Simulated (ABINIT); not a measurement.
SiO2 (P6_222), treated twice.

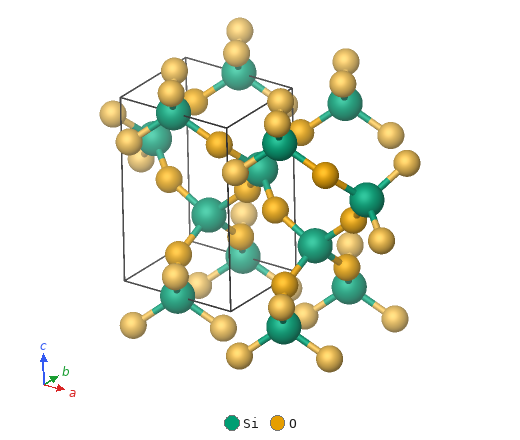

The structure (silicon teal, oxygen orange). 2×1×1 cells are drawn. Some periodic images of atoms are drawn too.

The database entry behind the starting cell is an old determination (1926), so it need not match the best structure at ambient conditions.

Symmetry: P6_222, No. 180, hexagonal system. Conventional cell: a = 5.013 Å, b = 5.013 Å, c = 5.470 Å, α = 90.00°, β = 90.00°, γ = 120.00°. Nearest to Si lie 4 O at 1.62 Å. Nearest to O lie 2 Si at 1.62 Å. Farther neighbours and most contacts between anions are not listed.

```
Si O
1.0
     5.01300    0.00000    0.00000
    -2.50650    4.34139    0.00000
     0.00000    0.00000    5.47000
Si O
3 6
Cartesian
  1.2533 2.1707 1.8233
  -1.2533 2.1707 3.6467
  2.5065 0.0000 0.0000
  -1.0252 3.4861 4.5583
  1.4813 0.8553 0.9117
  0.0000 1.7105 2.7350
  3.5317 0.8553 4.5583
  1.0252 3.4861 0.9117
  2.5065 2.6309 2.7350
```

The cell and positions come from the Crystallography Open Database and are kept as given unless a step says otherwise.

The first (ABINIT, G0W0 on LDA, norm-conserving files, 3×3×2 mesh, 187 bands, screening to 106.1 eV, Godby-Needs plasmon pole) moved the gap on the mesh from 5.37 eV to 8.24 eV.

What gap does the second give (ABINIT, evGW on LDA, norm-conserving files, 3×3×2 mesh, 187 bands, screening to 106.1 eV, Godby-Needs plasmon pole, carried to self-consistency)?

9.38 eV, that is +1.14 eV from the first. Updating W too weakens the screening and widens the gap further.

The 3×3×2 mesh is coarse for this cell, which bears on the long-range parts of exchange and screening.

In the updated screening the q = 0 part is built from Kohn-Sham bands under a rigid shift, the other q from the quasiparticle levels.

Measured cost of this study's runs, whether or not they are used above (ABINIT, LDA, SiO2, 9 atoms, cutoff 36 Ha), all on 4 MPI ranks of Arm Neoverse V1, shared host:

| run | k-mesh | bands | screening cutoff | frequencies | runs | wall time |
| --- | --- | --- | --- | --- | --- | --- |
| SCF | 6×6×4 | – | – | – | 1 | 83 s |
| states at fixed density | 3×3×2 | 205 | – | – | 1 | 2.8 min |
| screening | 3×3×2 | 187 | 3.9 Ha | plasmon pole | 1 | 2 min |
| G0W0 self-energy | 3×3×2 | 187 | 3.9 Ha | plasmon pole | 1 | 18 s |
| screening, one cycle | 3×3×2 | 187 | 3.9 Ha | plasmon pole | 6 | 60 to 69 s each |
| evGW self-energy, one cycle | 3×3×2 | 187 | 3.9 Ha | plasmon pole | 3 | 6.1 to 6.2 min each |

Each time is that of one step. Some steps read the files of earlier runs, which need not all be listed here.

[Paths, hosts, dates, memory and timing lines, banners, echoed tables and standing remarks are left out of the program output.]

[Logs are printed without paths, hosts, clocks, repeated set-up lines and the standing remarks that a program may print on its own settings, such as how far it seeks lower states.]

[Runs of the session that timed out or met a known fault of the program may be left out.]

[Hosts, paths, dates, database ids (printed as entryN), source tags and the programs' standing remarks are cut or masked in the printed files.]

[G0W0 gaps are taken among the corrected bands and points alone; a level outside them can change the order at an edge.]

[Where the unnamed code stands beside ABINIT at settings called matched, ABINIT's density can come from a denser mesh and the files from another edition; pairs whose starting gaps differed by over 0.03 eV were left out, so agreement reads better than it is.]
